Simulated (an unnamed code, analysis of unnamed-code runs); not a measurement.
## V_S in MgS (Fm-3m), charge +1

How does the lattice of MgS (Fm-3m) respond to V_S at charge +1, and which states lie at the filling edge? The model is a cell of 54 host atoms with 1 S taken out.

Main program and level: unnamed code; plane-wave PAW DFT, PBE; relaxation and single points of a defect supercell at fixed charge in a uniform background.

### 1. Set-up

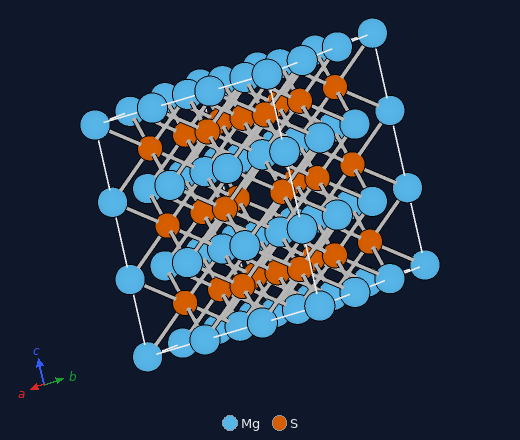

The cell as given, slightly off an axis (magnesium blue, sulfur orange). Bonds to atoms that aren't drawn are left out. Some periodic images of atoms are drawn too.

The cell holds 53 atoms: 27 Mg and 26 S. Cell: a = 11.094 Å, b = 11.094 Å, c = 11.094 Å, α = 60.0°, β = 60.0°, γ = 60.0°. It derives from MgS (space group Fm-3m). Nearest the centre at fractional (0.500, 0.500, 0.500): Mg46 at 2.61 Å, Mg50 at 2.61 Å, Mg34 at 2.61 Å, Mg28 at 2.61 Å, Mg44 at 2.61 Å, Mg32 at 2.61 Å, S26 at 3.70 Å, S43 at 3.70 Å. The cell carries charge +1.

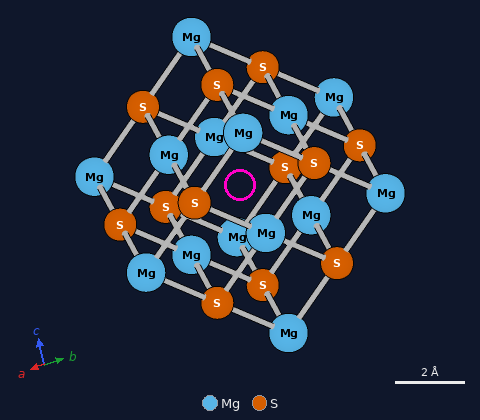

The atoms within 5 Å of the centre. A ring marks the centre wherever it is empty.

As a file:

```xyz
53
Lattice="0.0000 7.8446 7.8446 7.8446 0.0000 7.8446 7.8446 7.8446 0.0000" Properties=species:S:1:pos:R:3 pbc="T T T"
Mg    0.0000    0.0000    0.0000
S     2.6149    2.6149    2.6149
Mg    2.6149    2.6149    0.0000
S     5.2297    5.2297    2.6149
Mg    5.2297    5.2297    0.0000
S     7.8446    7.8446    2.6149
Mg    2.6149    0.0000    2.6149
S     5.2297    2.6149    5.2297
Mg    5.2297    2.6149    2.6149
S     7.8446    5.2297    5.2297
Mg    7.8446    5.2297    2.6149
S    10.4595    7.8446    5.2297
Mg    5.2297    0.0000    5.2297
S     7.8446    2.6149    7.8446
Mg    7.8446    2.6149    5.2297
S    10.4595    5.2297    7.8446
Mg   10.4595    5.2297    5.2297
S    13.0743    7.8446    7.8446
Mg    0.0000    2.6149    2.6149
S     2.6149    5.2297    5.2297
Mg    2.6149    5.2297    2.6149
S     5.2297    7.8446    5.2297
Mg    5.2297    7.8446    2.6149
S     7.8446   10.4595    5.2297
Mg    2.6149    2.6149    5.2297
S     5.2297    5.2297    7.8446
Mg    5.2297    5.2297    5.2297
Mg    7.8446    7.8446    5.2297
S    10.4595   10.4595    7.8446
Mg    5.2297    2.6149    7.8446
S     7.8446    5.2297   10.4595
Mg    7.8446    5.2297    7.8446
S    10.4595    7.8446   10.4595
Mg   10.4595    7.8446    7.8446
S    13.0743   10.4595   10.4595
Mg    0.0000    5.2297    5.2297
S     2.6149    7.8446    7.8446
Mg    2.6149    7.8446    5.2297
S     5.2297   10.4595    7.8446
Mg    5.2297   10.4595    5.2297
S     7.8446   13.0743    7.8446
Mg    2.6149    5.2297    7.8446
S     5.2297    7.8446   10.4595
Mg    5.2297    7.8446    7.8446
S     7.8446   10.4595   10.4595
Mg    7.8446   10.4595    7.8446
S    10.4595   13.0743   10.4595
Mg    5.2297    5.2297   10.4595
S     7.8446    7.8446   13.0743
Mg    7.8446    7.8446   10.4595
S    10.4595   10.4595   13.0743
Mg   10.4595   10.4595   10.4595
S    13.0743   13.0743   13.0743
```

The host's dielectric constants go in as inputs: 5.53 for the electrons alone, 14.81 with the ions, from a response run on this crystal (DFPT, PBEsol) at that run's own cell.

The cell's shortest repeat is 11.1 Å.

The total moment is held at 1 μB.

### 2. Relaxing the atoms, PBE

Each atom starts 0.05 Å or so off its site in a random direction: a symmetric start keeps its symmetry, and would miss off-centre moves and Jahn–Teller distortions. Forces are taken at the zone centre alone. The cell holds 1 electron fewer than the neutral one, with a uniform background that keeps it neutral on the whole. The electron count is odd, so at least one spin is unpaired; this run locks the moment at 1 μB.

The input, qp1_M1.relax_smeared/input.yaml:

```yaml
crystal:
  lattice:
    - [0.0, 2.61486642, 2.61486642]
    - [2.61486642, 0.0, 2.61486642]
    - [2.61486642, 2.61486642, 0.0]
  atoms:
    - { symbol: Mg, position: [0.0, 0.0, 0.0] }
    - { symbol: S, position: [0.5, 0.5, 0.5] }
  supercell: [3, 3, 3]
  defects: [{ vacancy: 27 }]
total_charge: 1
basis:
  ecutwfc: 420
  xc_grid: 2
hamiltonian:
  xc: pbe
kpoints:
  mp_grid: { grid: [1, 1, 1] }
magnetization:
  spin_polarized: true
  initial_magnetization: 1
  spin_locking: { lock_magnetization: hard }
scf:
  occupations: { method: fermi_dirac, width: 0.01 }
  max_iter: 100
output:
  forces: true
  charged_corrections: { epsilon: 5.53, static_epsilon: 14.81 }
relax:
  f_tol: 0.01
  max_steps: 80
  random_displacement: { amplitude: 0.05, seed: 7 }
checkpoint:
  write: "../qp1_M1.relax_smeared.run"
  compress: false
  write_wavefunctions: true
  write_every: 100000
```

Command:

```
$ dft run input.yaml --threads 4 --pin off --max-ram 7536MiB --backend cpu --events-out ev --progress --plain --runs-dir out
```

Numbers of over 12 decimals in the logs are rounded to 6 here.

The log of the run:

```text
[... repeated set-up lines and file paths are left out, and long positions are rounded to six places ...]
Engine: dft, x86_64-unknown-linux-gnu
Pseudopotentials: kind: paw
Pseudopotential: Mg, paw, valence charge 10, recommended cutoff 420 eV (normal), Mg.paw
Pseudopotential: S, paw, valence charge 6, recommended cutoff 420 eV (normal), S.paw
Functional definition: PBE
  parameter kappa = 0.804
  parameter beta = 0.066725
  exchange = pbe_x(kappa = kappa, mu = beta*pi^2/3)
  correlation = pbe_c(beta = beta)
Crystal: 53 atoms, lattice volume = 965.478 Å³
Basis set: ecut = 420 eV, 18883 PW (Γ), exchange–correlation on 150×150×150 points (8 copies of the dense FFT grid, shifted against one another)
Bands: 266, of which v1, the nominal top of the filled ones, is band 213 counted from 1 (212 counted from 0)
Symmetry: 1 space group operations
k-points: 1
Non-local potential: Mg, projectors of the file, l = 0: 3, l = 1: 2, l = 2: 1
Non-local potential: S, projectors of the file, l = 0: 2, l = 1: 2, l = 2: 2
PAW form: soft (Blöchl's): semilocal exchange-correlation on the pseudo side does not see the compensation charge
PAW one-centre angular grid: Mg, 110 points (default); XC on 64 Gauss nodes
PAW one-centre angular grid: S, 110 points (default); XC on 64 Gauss nodes
Initial density: superposition of atomic densities (chi_scale 0.1, normalization cell, long waves kept (reshape's long-wave potential 0.16 eV rms))
Starting moments: Σ|m| = 1 μB on 53 of 53 sites
Initial wavefunctions: pseudopotential atomic-orbital guess
Functional: x = pbe(κ = 0.804, μ = 0.219515), c = pbe(β = 0.066725)
iter 1 solved again at ethr=2.67e-3 eV; its pass at ethr=3.10e-3 eV (dr2=1.14e1 eV) is discarded
SCF iter   1: F=—  HF=-75473.066347 eV  |F-HF|=—  |Δ(HF+E_count)|=         —  Δρ=2.14e-2 (↑1.88e-2 ↓2.14e-2)  dr2=1.14e1  dr2_m=4.39e-2  M=1.000 μB ∫|m|=1.017 μB  β_m=0.30  ethr=2.67e-3  ⟨swp⟩=17.0  Hψ=4756  notcnv=0
preconditioner: auto → Resta (q_TF=auto, 2.380 Å⁻¹)  ε∞=4.1  [insulator: Δε(μ)=1.129 eV  Ē_g=9.867 eV  σ=0.010 eV  W_gap=1.00  n_scr=228 (ndim 8)  ℏωp=17.3 eV  f_vac=0.000  D(μ)=0.00/eV (n_scr^D=0)  ε∞_Penn≈4.1]
spin=Collinear: Resta preconditioning applied to the charge; magnetization (m = ρ↑ − ρ↓) channel mixes plain (no charge-response kernel on spin).
SCF iter   2: F=—  HF=-75471.910151 eV  |F-HF|=—  |Δ(HF+E_count)|=    1.16e0  Δρ=1.50e-2 (↑1.32e-2 ↓1.50e-2)  dr2=5.64e0  dr2_m=2.42e-2  M=1.000 μB ∫|m|=1.021 μB  β_m=0.63  ethr=2.67e-3  ⟨swp⟩=2.0  Hψ=631  notcnv=0  defer=38
SCF iter   3: F=—  HF=-75472.045979 eV  |F-HF|=—  |Δ(HF+E_count)|=   1.36e-1  Δρ=2.13e-3 (↑2.06e-3 ↓2.13e-3)  dr2=1.32e-1  dr2_m=4.76e-4  M=1.000 μB ∫|m|=1.075 μB  β_m=0.77  ethr=1.33e-3  ⟨swp⟩=3.5  Hψ=872  notcnv=0  defer=75
SCF iter   4: F=—  HF=-75472.153741 eV  |F-HF|=—  |Δ(HF+E_count)|=   1.08e-1  Δρ=3.48e-4 (↑3.39e-4 ↓3.48e-4)  dr2=3.01e-3  dr2_m=1.64e-5  M=1.000 μB ∫|m|=1.079 μB  β_m=0.89  ethr=3.11e-5  ⟨swp⟩=2.5  Hψ=750  notcnv=0  defer=95
SCF iter   5: F=—  HF=-75472.157210 eV  |F-HF|=—  |Δ(HF+E_count)|=   3.47e-3  Δρ=8.03e-5 (↑8.00e-5 ↓8.03e-5)  dr2=2.59e-4  dr2_m=2.27e-7  M=1.000 μB ∫|m|=1.078 μB  β_m=0.91  ethr=7.08e-7  ⟨swp⟩=2.5  Hψ=659  notcnv=0  defer=95
SCF iter   6: F=—  HF=-75472.158194 eV  |F-HF|=—  |Δ(HF+E_count)|=   9.83e-4  Δρ=1.86e-5 (↑1.86e-5 ↓1.86e-5)  dr2=1.48e-5  dr2_m=1.57e-8  M=1.000 μB ∫|m|=1.077 μB  β_m=0.95  ethr=6.09e-8  ⟨swp⟩=2.0  Hψ=741  notcnv=0  defer=95
SCF iter   7: F=-75472.158211 eV  HF=-75472.158211 eV  |F-HF|=4.81e-7  |Δ(HF+E_count)|=   1.74e-5  Δρ=4.82e-6 (↑4.72e-6 ↓4.82e-6)  dr2=1.06e-6  dr2_m=1.73e-9  M=1.000 μB ∫|m|=1.077 μB  ethr=5.88e-10  ⟨swp⟩=3.5  Hψ=1391  notcnv=0
SCF 1 converged in 7 iterations: F = -75472.158211 eV  dr2 = 1.06e-6
  greatest PAW one-centre occupation: 1.000 electrons in one spin orbital (limit 2), on the Mg atom at site 2 (counted from 0), in its partial waves of l = 0
relax step   1: F+E_penalty+E_count = -75472.15821141 eV  Δ(F+E_penalty+E_count) = +0.000e0 eV  max|allowed force component| = 8.278e-1 eV/Å  Δτ_max = 0.0000 Å  (7 SCF iters, dr2 threshold 2.50e-6 eV, accepted)
[... the SCF cycles and remarks between the steps are left out from here to the last step ...]
relax step   2: F+E_penalty+E_count = -75472.73869877 eV  Δ(F+E_penalty+E_count) = -5.805e-1 eV  max|allowed force component| = 2.793e-1 eV/Å  Δτ_max = 0.1907 Å  (5 SCF iters, dr2 threshold 4.28e-5 eV, accepted)
relax step   3: F+E_penalty+E_count = -75472.85347177 eV  Δ(F+E_penalty+E_count) = -1.148e-1 eV  max|allowed force component| = 7.070e-3 eV/Å  Δτ_max = 0.0507 Å  (5 SCF iters, dr2 threshold 4.88e-6 eV, accepted)
iter 1 solved again at ethr=9.98e-10 eV; its pass at ethr=3.10e-3 eV (dr2=4.24e-6 eV) is discarded
SCF iter   1: F=—  HF=-75472.853474 eV  |F-HF|=—  |Δ(HF+E_count)|=         —  Δρ=6.87e-6 (↑6.46e-6 ↓6.87e-6)  dr2=4.25e-6  dr2_m=5.93e-9  M=1.000 μB ∫|m|=1.081 μB  β_m=0.30  ethr=9.98e-10  ⟨swp⟩=1.0  Hψ=1476  notcnv=0  defer=92
SCF iter   2: F=—  HF=-75472.853474 eV  |F-HF|=—  |Δ(HF+E_count)|=   2.31e-7  Δρ=5.02e-6 (↑4.75e-6 ↓5.02e-6)  dr2=2.24e-6  dr2_m=3.72e-9  M=1.000 μB ∫|m|=1.081 μB  β_m=0.65  ethr=9.98e-10  ⟨swp⟩=1.5  Hψ=441  notcnv=0  defer=92
SCF iter   3: F=—  HF=-75472.853474 eV  |F-HF|=—  |Δ(HF+E_count)|=   6.51e-8  Δρ=1.26e-6 (↑1.26e-6 ↓1.26e-6)  dr2=1.50e-7  dr2_m=2.19e-10  M=1.000 μB ∫|m|=1.081 μB  β_m=0.82  ethr=5.26e-10  ⟨swp⟩=2.0  Hψ=597  notcnv=0  defer=92
SCF iter   4: F=-75472.853474 eV  HF=-75472.853474 eV  |F-HF|=2.62e-10  |Δ(HF+E_count)|=   3.09e-9  Δρ=1.88e-7 (↑1.83e-7 ↓1.88e-7)  dr2=1.22e-9  dr2_m=5.74e-12  M=1.000 μB ∫|m|=1.081 μB  ethr=2.35e-11  ⟨swp⟩=3.5  Hψ=1337  notcnv=0
SCF 4 converged in 4 iterations: F = -75472.853474 eV  dr2 = 1.22e-9
relax step   4: F+E_penalty+E_count = -75472.85347376 eV  Δ(F+E_penalty+E_count) = -1.994e-6 eV  max|allowed force component| = 7.171e-3 eV/Å  Δτ_max = 0.0000 Å  (4 SCF iters, accepted)
NSCF: frozen V_eff on 1 k-points
the band table was solved once a step of the walk had ended and its energy, with any forces and stress, was formed, with the checks that follow a solve (2173 applications of the Hamiltonian). They found nothing against the state; [...]
SCF converged after 4 iterations
Magnetization: 1.0000 μB (213.0000 up, 212.0000 down)
Absolute magnetization: 1.0808 μB (∫|ρ↑−ρ↓|, with the PAW one-centre terms)
Spin contamination: 0.0031 ħ² per cell (⟨S²⟩ above its minimum at these occupations)
Per-site moments (μB) at R_I (Å): [(-3.691636633267126e-5, 1.068384), (0.000686373, 1.077193), (0.00323787, 1.076688), [... 50 left out ...]
Free energy (F): -75472.853474 eV
Harris-Foulkes:  -75472.853474 eV  (|F-HF|=2.62e-10)
Internal energy: -75472.853474 eV  (E = F + TS)
E sigma→0 (E₀):  -75472.853474 eV
Fermi energy:    7.609560 (↑ 8.468251, ↓ 7.067989) eV
--- Per-component energies (eV) ---
  E_band       = -9115.193824
  E_kinetic    = 4894.052064
  E_local      = -45751.146217  (includes V_loc(G=0)·N_el)
  E_nonlocal   = 3298.028339
  E_hartree    = 16340.863802
  E_xc         = -3341.053543
  E_vxc        = -3327.816341  (∫ρ·V_xc dr)
  E_paw        = -23515.803828  (= ΣΔE_a)
  E_vpaw       = -910.040718  (= ΣTr[D̂ρ^β])
  E_aug_tail   = -0.000035  (compensation charges beyond the density's cutoff)
  E_ewald      = -27397.794056
  E_smearing   = -0.000000  (= −TS)
  E_closure    = 0.000000  (closes the sum)
  E_deformation_potential = 13.051710  (in the stress; not in F)
  Σ components = -75472.853474   (vs F -75472.853474, Δ=0.00e0)
--- Forces (eV/Å), atoms counted from 1 ---
  atom   1  Mg     0.00087173     0.00082091    -0.00035200
  atom   2  S      0.00065118    -0.00051538     0.00111174
  [... 7 atoms left out ...]
  atom  10  S      0.00150853     0.00023027    -0.00048816
  [... 1 atom left out ...]
  atom  12  S      0.00273091     0.00015981     0.00195650
  [... 3 atoms left out ...]
  atom  16  S      0.00654831    -0.00625724     0.00072341
  [... 5 atoms left out ...]
  atom  22  S      0.00125776    -0.00205306    -0.00443473
  [... 5 atoms left out ...]
  atom  28  Mg    -0.00012591    -0.00174704    -0.00717129
  [... 3 atoms left out ...]
  atom  32  Mg    -0.00224639    -0.00512340    -0.00050058
  [... 1 atom left out ...]
  atom  34  Mg     0.00666877    -0.00082735    -0.00202261
  [... 9 atoms left out ...]
  atom  44  Mg    -0.00448530     0.00003058    -0.00235155
  [... 1 atom left out ...]
  atom  46  Mg    -0.00028100     0.00388745    -0.00422058
  [... 3 atoms left out ...]
  atom  50  Mg     0.00036880     0.00010627     0.00328075
  [... 3 atoms left out ...]
  max |Σ_I F_I| component: 1.57e-5 eV/Å
--- Charged-cell corrections in eV (Makov–Payne, q = +1.000 e, ε = 14.810) ---
  F (periodic)     = -75472.853474  (uncorrected; the corrections below are reported, never added to it)
  E_corr1          = +0.142067  (monopole, q²α_M/2εL)
  F Makov-Payne    = -75472.711407  (F + E_corr1; no measured alignment; for a localised charge, not one spread in a band: unchecked)
  no potential alignment in this run, which stands beside a crystal: run the host's input off dft write-host-input, and read the two finished runs by dft place-levels (neither reads a slab, a wire or a sheet, whose cell leaves a vacuum)
--- Band table (eV) ---
  k-point 0 ↑: bands = ["-68.8286", "-68.8275", "-68.8272", "-68.8269", [... 258 left out ...] "13.4526", "13.5422", "13.5433", "13.6506"]
  k-point 0 ↓: bands = ["-68.8210", "-68.8200", "-68.8197", "-68.8194", [... 258 left out ...] "13.4688", "13.5808", "13.5819", "13.6529"]
--- Relaxed structure (4 steps of the walk, 4 accepted, 0 SCFs on fresh bases) ---
  F+E_penalty+E_count = -75472.85347376 eV   max|allowed force component| = 7.171e-3 eV/Å
  atoms:
    - { symbol: Mg, position: [-0.000728, 0.000534, -1.4633547881130431e-5] }
    - { symbol: S, position: [0.165659, 0.166899, 0.166684] }
    [... 7 atoms left out ...]
    - { symbol: S, position: [0.169569, 0.500465, 0.500010] }
    [... 1 atom left out ...]
    - { symbol: S, position: [0.169471, 0.500408, 0.829763] }
    [... 3 atoms left out ...]
    - { symbol: S, position: [0.169816, 0.829842, 0.500139] }
    [... 5 atoms left out ...]
    - { symbol: S, position: [0.499371, 0.170875, 0.499998] }
    [... 5 atoms left out ...]
    - { symbol: Mg, position: [0.325102, 0.326333, 0.674208] }
    [... 3 atoms left out ...]
    - { symbol: Mg, position: [0.324983, 0.674725, 0.325879] }
    [... 1 atom left out ...]
    - { symbol: Mg, position: [0.325050, 0.674689, 0.674226] }
    [... 9 atoms left out ...]
    - { symbol: Mg, position: [0.673471, 0.326270, 0.325839] }
    [... 1 atom left out ...]
    - { symbol: Mg, position: [0.673450, 0.326326, 0.674255] }
    [... 3 atoms left out ...]
    - { symbol: Mg, position: [0.673478, 0.674736, 0.325817] }
    [... 3 atoms left out ...]
```

It took 37 s on 4 threads of Intel Xeon Platinum 8488C (Sapphire Rapids), shared host; peak memory 1.8 GiB.

Relaxation path:

```tsv
step	energy less that of the first step (eV)	largest force component (eV/Å)
1	0.0000	0.8278
2	-0.5805	0.2793
3	-0.6953	0.0071
4	-0.6953	0.0072
```

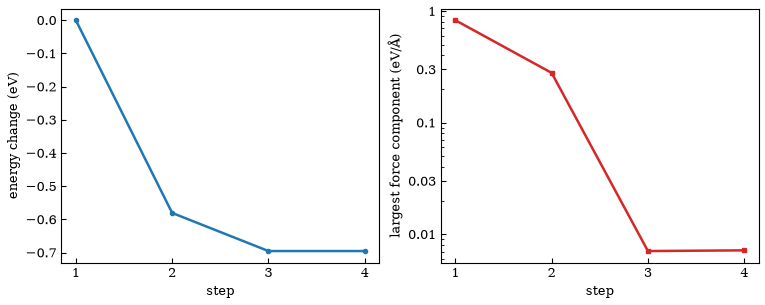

Energy and largest force along the relaxation.

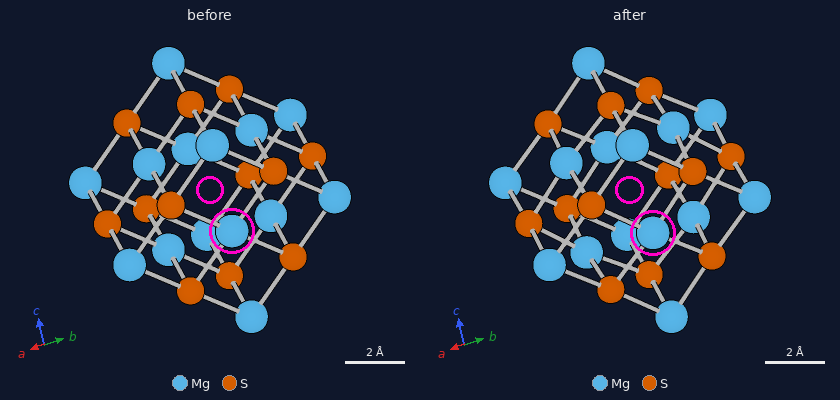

Before and after: the atoms that start within 5 Å of the centre. Mg50, which moves most, is ringed if it is among them. A ring with no atom in it marks the empty centre.

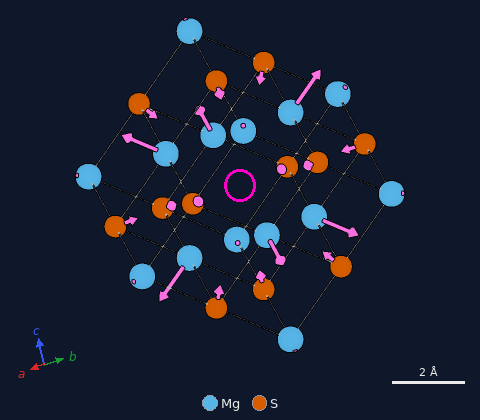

Displacements in the relaxation from the typed sites near the centre, exaggerated, the mean shift taken out; the longest in the cell stands for 0.12 Å. A ring marks the centre wherever it is empty.

The atoms that moved most (Å, from the sites as typed, ahead of the random displacement, the mean shift of all atoms taken out):

```tsv
atom	dx	dy	dz	length
Mg50	0.000	0.000	0.119	0.119
Mg44	-0.119	0.000	0.000	0.119
Mg32	0.000	-0.118	0.000	0.118
Mg46	0.000	0.118	0.001	0.118
Mg34	0.118	0.000	0.000	0.118
Mg28	0.000	0.000	-0.117	0.117
S16	-0.031	0.031	0.000	0.044
S29	-0.029	-0.031	-0.001	0.043
```

The largest force component ends at 0.0072 eV/Å, within the tolerance of 0.01 eV/Å. The energy fell by 0.70 eV, counted from the randomly displaced start.

The atoms nearest to the centre after the run:

```tsv
atom	distance (Å)
Mg46	2.728
Mg44	2.729
Mg50	2.732
Mg28	2.734
Mg34	2.737
Mg32	2.739
S45	3.650
S43	3.650
S39	3.650
S29	3.654
S24	3.654
S22	3.655
S31	3.658
S26	3.659
S33	3.659
S16	3.661
```

(Continued in part 2 of 2.)

[Logs are printed without paths, hosts, clocks, repeated set-up lines and the standing remarks that a program may print on its own settings, such as how far it seeks lower states.]

[Hosts, paths, dates, database ids (printed as entryN), source tags and the programs' standing remarks are cut or masked in the printed files.]

[A defect's name tells the site on which it was built; relaxed atoms can leave that site.]

[For some hosts the program warned that the k-mesh of the response run may be too coarse for force constants and the static dielectric constant; such warnings are not shown here.]
